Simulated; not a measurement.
# Bi_Sn in SnO2 (P4_2/mnm), charge 0, part 2 of 2

One charge state (0) of a substitutional impurity in SnO2 (P4_2/mnm), run in a cell of 72 host atoms with 1 Sn taken out and 1 Bi put in.

Plane-wave PAW DFT, r2SCAN; relaxation and single points of a defect supercell.

So far: Set-up; Geometry, r2SCAN.

## (2) Geometry, r2SCAN (continued)

Level of this step: plane-wave PAW DFT, r2SCAN; relaxation of all atoms of a defect supercell; PAW set soft_1.

The steps of the relaxation:

```csv
step,energy less that of the first step (eV),largest force component (eV/Å)
1,0.0000,2.3441
2,-1.9841,1.0675
3,-2.3775,0.1803
4,-2.3918,0.0534
5,-2.3942,0.0051
```

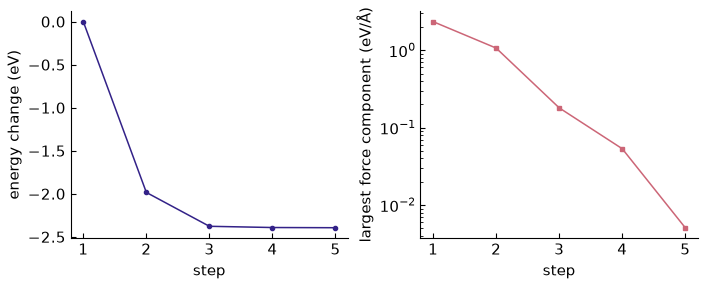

Energy and largest force along the relaxation.

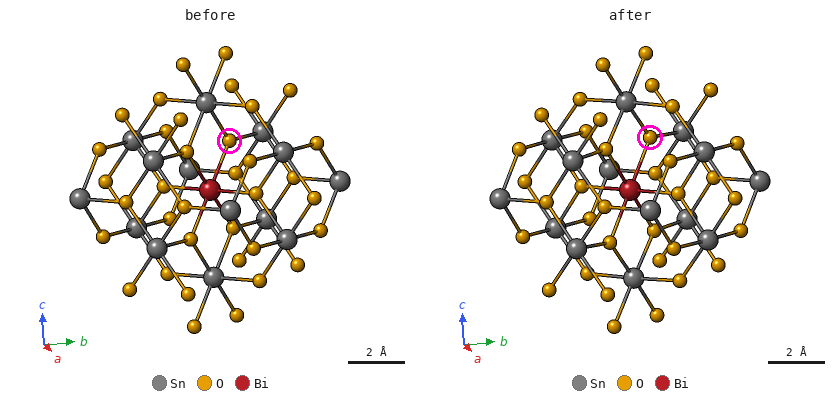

Before and after: the atoms that start within 5 Å of the centre. O34, which moves most, is ringed if it is among them.

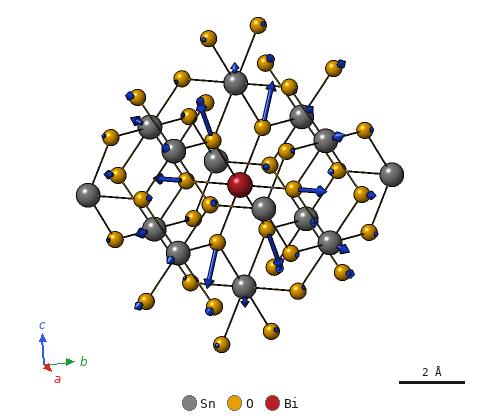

Displacements in the relaxation from the typed sites near the centre, exaggerated, the mean shift taken out; the longest in the cell stands for 0.12 Å.

The atoms that moved most (Å, from the sites as typed, ahead of the random displacement, the mean shift of all atoms taken out):

| atom | dx | dy | dz | length |
| --- | --- | --- | --- | --- |
| O34 | -0.038 | 0.037 | 0.111 | 0.123 |
| O51 | 0.037 | -0.038 | 0.111 | 0.123 |
| O28 | -0.037 | 0.038 | -0.111 | 0.123 |
| O45 | 0.038 | -0.037 | -0.111 | 0.123 |
| O18 | -0.072 | -0.072 | 0.000 | 0.102 |
| O71 | 0.072 | 0.072 | 0.000 | 0.102 |
| Sn7 | -0.031 | -0.031 | -0.014 | 0.047 |
| Sn67 | 0.031 | 0.031 | 0.014 | 0.047 |

The largest force component ends at 0.0051 eV/Å, within the tolerance of 0.02 eV/Å. The energy fell by 2.39 eV, counted from the randomly displaced start.

Neighbours of Bi68 at the end:

```csv
atom,distance (Å)
O71,2.160
O18,2.160
O28,2.185
O34,2.185
O51,2.185
O45,2.185
Sn56,3.234
Sn62,3.234
```

## (3) Single point

The relaxed structure is kept and the sampling changed to a 2×2×2 shifted mesh. This run also reports how far each state near the gap is spread, and the spin density at the nuclei.

The sampling is now a 2×2×2 shifted mesh.

The input, q0_M1.point/input.yaml:

```yaml
crystal:
  checkpoint: "../q0_M1.relax.run"
  host: checkpoint
basis:
  ecutwfc: 500
  xc_grid: 2
hamiltonian:
  xc: r2scan
  pseudopotentials: { kind: paw, paw: { folder: soft_1 } }
kpoints:
  mp_grid: { grid: [2, 2, 2], shift: [0.5, 0.5, 0.5] }
magnetization:
  spin_polarized: true
  initial_magnetization: 1
  spin_locking: { lock_magnetization: hard }
scf:
  occupations: { method: fermi_dirac, width: 0.01 }
  max_iter: 80
output:
  forces: true
  eigenvalues: true
  charged_corrections:
    epsilon: [4.6, 4.6, 4.91]
    static_epsilon: [13.48, 13.48, 10.42]
    defect_position: [0.5, 0.5, 0.666667]
  eigenstates: { localisation: true }
  populations: true
  efg: {}
checkpoint:
  read: "../q0_M1.relax.run"
  write: "../q0_M1.point.run"
  compress: false
  write_wavefunctions: false
  write_every: 100000
```

Run with:

```bash
> dft run input.yaml --threads 4 --pin off --max-ram 15073MiB --backend cpu --events-out ev --progress --plain --runs-dir out
```

Numbers of over 12 decimals in the logs are rounded to 6 here.

Log:

```text
[...]
crystal.checkpoint: the structure is that of <dir>, a `relax` run, at its step 5: its result, under r2scan at a charge of 0 e; 72 atoms read, 0 with a starting moment; crystal.structure_sha256 for this input is
Sn, Bi: output.efg is read without spin–orbit coupling, which moves field gradients at and beside such atoms by some per cent and up to a factor of two; PAW files take it under magnetization.noncollinear and magnetization.spin_orbit
[...]
Crystal: 72 atoms, lattice volume = 869.415 Å³
Basis set: ecut = 500 eV, 22119 PW (Γ), exchange–correlation on 144×144×144 points (8 copies of the dense FFT grid, shifted against one another)
Bands: 385, of which v1, the nominal top of the filled ones, is band 313 counted from 1 (312 counted from 0)
Symmetry: 1 space group operations
[...]
k-points: 4 of 8 (time reversal used)
[...]
Stability of the state it starts from, as read at its close in the collinear treatment: not read, because the mixer in use, unlike msr1, does not test its closes by its own steps (another_mixer); its run was given moments
Starting moments: Σ|m| = 1 μB on 72 of 72 sites; this step starts from the density that it was given
[...]
SCF iter   7: F=-178602.087960 eV  HF=-178602.087960 eV  |F-HF|=9.66e-9  |Δ(HF+E_count)|=   8.96e-8  Δρ=1.09e-6 (↑1.02e-6 ↓1.09e-6)  dr2=2.37e-8  dr2_τ=4.59e-10  dr2_m=2.91e-10  M=1.000 μB ∫|m|=1.136 μB  ethr=1.60e-11  ⟨swp⟩=4.2  Hψ=8940  notcnv=0
SCF 1 converged in 7 iterations: F = -178602.087960 eV  dr2 = 2.37e-8
[...]
this state was not tested for a lower state beside it, because the mixer in use, unlike msr1, does not test its closes by its own steps (another_mixer; see scf.mixing.algorithm and scf.lower_state_search)
SCF converged after 7 iterations
Magnetization: 1.0000 μB (313.0000 up, 312.0000 down)
Absolute magnetization: 1.1291 μB (∫|ρ↑−ρ↓|, with the PAW one-centre terms)
[...]
Per-site moments (μB) at R_I (Å): [(0.000324948, 0.848165), (0.000175932, 0.844824), (0.0015906, 0.848202), [... 69 left out ...]
Free energy (F): -178602.087960 eV
[...]
Internal energy: -178602.087960 eV  (E = F + TS)
E sigma→0 (E₀):  -178602.087960 eV
Fermi energy:    10.637075 (↑ 11.279148, ↓ 9.873514) eV
[...]
--- Forces (eV/Å), atoms counted from 1 ---
  atom   1  Sn    -0.00139521     0.00013917     0.00022968
  atom   2  Sn     0.00033327    -0.00056177     0.00029342
  [... 15 atoms left out ...]
  atom  18  O      0.00402347     0.00526122    -0.00040232
  [... 9 atoms left out ...]
  atom  28  O     -0.00044059    -0.00128746     0.00115974
  [... 5 atoms left out ...]
  atom  34  O      0.00149797    -0.00025537    -0.00328337
  [... 10 atoms left out ...]
  atom  45  O     -0.00112709     0.00000939     0.00154791
  [... 5 atoms left out ...]
  atom  51  O      0.00003054     0.00129272    -0.00245780
  [... 1 atom left out ...]
  atom  53  O     -0.00074820     0.00212630     0.00101385
  [... 2 atoms left out ...]
  atom  56  Sn     0.00001161     0.00071026    -0.00200293
  [... 5 atoms left out ...]
  atom  62  Sn     0.00010023     0.00037487     0.00123474
  [... 5 atoms left out ...]
  atom  68  Bi     0.00050013    -0.00020341    -0.00045710
  [... 2 atoms left out ...]
  atom  71  O     -0.00454713    -0.00437826     0.00051180
  [... 1 atom left out ...]
  max |Σ_I F_I| component: 2.22e-4 eV/Å
--- PAW observables at the nuclei: V_zz in 10²¹ V/m², potentials from the cell's mean, atoms counted from 1 ---
  [... 34 lines on atoms farther from the defect left out ...]
  atom  18  O  V_zz =   -10.287208   η = 0.0870   by run symmetry: allowed
            electrostatic potential = -627.167208 V   contact ρ = 2156.493351 e/Å³   contact ρ_s (e/Å³): all electrons +0.923130, valence +1.057443
  [... 18 lines on atoms farther from the defect left out ...]
  atom  28  O  V_zz =   -10.511974   η = 0.1515   by run symmetry: allowed
[...]
atom  34  O  V_zz =   -10.512106   η = 0.1517   by run symmetry: allowed
[...]
atom  45  O  V_zz =   -10.512506   η = 0.1515   by run symmetry: allowed
[...]
atom  51  O  V_zz =   -10.512371   η = 0.1518   by run symmetry: allowed
[...]
atom  53  O  V_zz =   -10.198912   η = 0.0983   by run symmetry: allowed
[...]
atom  56  Sn V_zz =    -4.118680   η = 0.2426   by run symmetry: allowed
[...]
atom  62  Sn V_zz =    -4.120765   η = 0.2427   by run symmetry: allowed
[...]
atom  68  Bi V_zz =   +13.159754   η = 0.5873   by run symmetry: allowed
[...]
atom  71  O  V_zz =   -10.287455   η = 0.0871   by run symmetry: allowed
[...]
--- Band table (eV; the first three rows and the last of 8) ---
[...]
[... further k-points left out ...]
--- Löwdin populations: 72 sites ---
  site symbol       q [e]    m [muB]
     0     Sn     12.1424     0.0011
     1     Sn     12.1350     0.0006
  [... 15 atoms left out ...]
    17      O      6.8527     0.0930
  [... 9 atoms left out ...]
    27      O      6.8464     0.1082
  [... 5 atoms left out ...]
    33      O      6.8464     0.1083
  [... 10 atoms left out ...]
    44      O      6.8464     0.1082
  [... 5 atoms left out ...]
    50      O      6.8464     0.1082
  [... 1 atom left out ...]
    52      O      6.8658     0.0001
  [... 2 atoms left out ...]
    55     Sn     12.1421     0.0007
  [... 5 atoms left out ...]
    61     Sn     12.1421     0.0007
  [... 5 atoms left out ...]
    67     Bi     13.1084     0.2241
  [... 2 atoms left out ...]
    70      O      6.8527     0.0930
  [... 1 atom left out ...]
  spilling = 0.005079 (of n_electrons = 625.000000)
```

The job ended after 6.5 min (4 threads of Arm Neoverse V1, shared host; peak memory 8.1 GiB; 25 min of CPU time).

The column dr2 measures how far the density is from self-consistency, as an energy; F and HF (Harris–Foulkes) agree once it is small.

Under r2SCAN at a 2×2×2 shifted mesh the largest force component on this structure is 0.01 eV/Å.

From eigenstates.tsv, first k-point; energies on the run's zero. The participation number counts the atoms that a state is spread over, of 72; bands count from 0.

```
spin  band  energy (eV)  occupation  participation  largest share on  share
down   306        8.444        1.00           32.9               O65   0.05
down   307        8.445        1.00           37.2               O35   0.04
down   308        8.511        1.00           30.8               O59   0.07
down   309        8.546        1.00           31.2               O29   0.05
down   310        8.550        1.00           45.0                O6   0.03
down   311        8.871        1.00           47.4                O3   0.03
down   312       10.884        0.00           11.4              Bi68   0.20
down   313       12.222        0.00           64.2              Bi68   0.04
down   314       13.473        0.00           47.3              Sn32   0.04
down   315       13.630        0.00           55.8              Sn13   0.04
down   316       13.850        0.00           51.0               Sn7   0.04
  up   307        8.427        1.00           36.3               O54   0.05
  up   308        8.498        1.00           29.0               O12   0.08
  up   309        8.529        1.00           30.9               O29   0.05
  up   310        8.532        1.00           42.4                O6   0.04
  up   311        8.853        1.00           47.0                O3   0.03
  up   312       10.400        1.00            9.9              Bi68   0.21
  up   313       12.153        0.00           68.4              Bi68   0.02
  up   314       13.459        0.00           47.4              Sn32   0.04
  up   315       13.609        0.00           54.9              Sn13   0.04
  up   316       13.829        0.00           51.4               Sn7   0.04
  up   317       14.212        0.00           57.4              Sn25   0.03
```

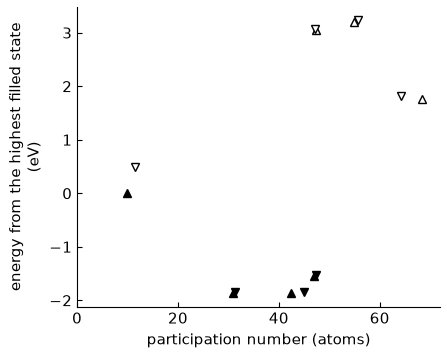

States next to the filling edge at the first k-point: energy against spread. Filled marks are occupied, open marks empty; triangles up and down are the spins.

Under r2SCAN at the first k-point of a 2×2×2 shifted mesh, the highest filled state is spin up, spread over 10 of 72 atoms, and the lowest empty one, 0.48 eV above it, is spin down, spread over 11 of 72 atoms.

Löwdin populations of the atoms near the centre, and their excess over far atoms of the same element, which can also hold differences between inequivalent host sites (the log counts sites from 0):

| atom | distance from the centre (Å) | electrons | excess |
| --- | --- | --- | --- |
| Bi68 | 0.00 | 13.108 | - |
| O18 | 2.16 | 6.853 | -0.012 |
| O71 | 2.16 | 6.853 | -0.012 |
| O51 | 2.18 | 6.846 | -0.019 |
| O34 | 2.18 | 6.846 | -0.019 |
| O45 | 2.19 | 6.846 | -0.019 |
| O28 | 2.19 | 6.846 | -0.019 |
| Sn56 | 3.23 | 12.142 | 0.001 |

The largest moments in the atoms' spheres: Bi68 0.13, O34 0.10, O51 0.10, O28 0.10, O45 0.10, O71 0.09 μB.

Contact couplings A = (2/3) μ0 ge μB gN μN ρs / (2S h), for each element's most abundant magnetic isotope:

| atom | isotope | distance from the centre (Å) | contact spin density (e/Å³) | A (MHz) |
| --- | --- | --- | --- | --- |
| Bi68 | 209Bi | 0.00 | 279 | 30166.6 |
| Sn62 | 119Sn | 3.24 | 0.894 | -222.2 |
| Sn56 | 119Sn | 3.23 | 0.893 | -221.9 |
| Sn7 | 119Sn | 3.77 | 0.763 | -189.5 |
| Sn61 | 119Sn | 3.77 | 0.763 | -189.5 |
| Sn13 | 119Sn | 3.77 | 0.763 | -189.4 |
| Sn67 | 119Sn | 3.77 | 0.762 | -189.4 |
| Sn14 | 119Sn | 6.73 | 0.666 | -165.5 |
| Sn43 | 119Sn | 3.76 | 0.596 | -147.9 |
| Sn25 | 119Sn | 3.76 | 0.595 | -147.9 |

From the caveats of place-levels on the r2SCAN run of this state at a 2×2×2 shifted mesh, each cut to its opening words:

- charge 0 (1 μB): flagged: stability check not made

## (4) Outcome

```json
{"charge": "0", "total moment": "1.00 μB, locked in the input", "energy gained in the first finished relaxation of this state as set up": "2.39 eV, from the randomly displaced start", "largest displacement from the ideal sites": "0.12 Å", "neighbours of Bi68": "O 2.16, O 2.16, O 2.19, O 2.19, O 2.19, O 2.19 Å", "move of Bi68 off its site": "0.00 Å", "highest filled state at the first k-point": "spin up, spread over 10 of 72 atoms", "lowest empty state at the first k-point": "0.48 eV above it, spin down, spread over 11 of 72 atoms", "largest moment in an atom's sphere": "0.13 μB on Bi68", "largest contact hyperfine coupling": "30167 MHz (209Bi, Bi68)"}
```

At charge 0 the cell relaxes by 2.39 eV from its start (a figure that depends in part on that start) in its first finished relaxation; after the last one (r2SCAN) atoms stand up to 0.12 Å from the ideal sites; at the first k-point the highest filled state is spread over 10 of 72 atoms and the lowest empty one lies 0.48 eV above it. place-levels (r2SCAN) holds charge 0 at 1 μB, and puts (+1/0) at 1.54 eV and (0/−1) at 1.77 eV above the valence top, with a gap of 1.80 eV. The energy fell by 2.394 eV from the randomly displaced start; against the sites as typed, O34 ends farthest off, by 0.12 Å, once the mean shift is taken out. What this leaves open: r2SCAN makes the gap too small and tends to spread out bound carriers; spin–orbit coupling, which can matter with heavy atoms, is left out.

[Logs are printed without paths, hosts, clocks, repeated set-up lines and the standing remarks that a program may print on its own settings, such as how far it seeks lower states.]

[Hosts, paths, dates, database ids (printed as entryN), source tags and the programs' standing remarks are cut or masked in the printed files.]

[A defect's name tells the site on which it was built; relaxed atoms can leave that site.]

[For some hosts the program warned that the k-mesh of the response run may be too coarse for force constants and the static dielectric constant; such warnings are not shown here.]
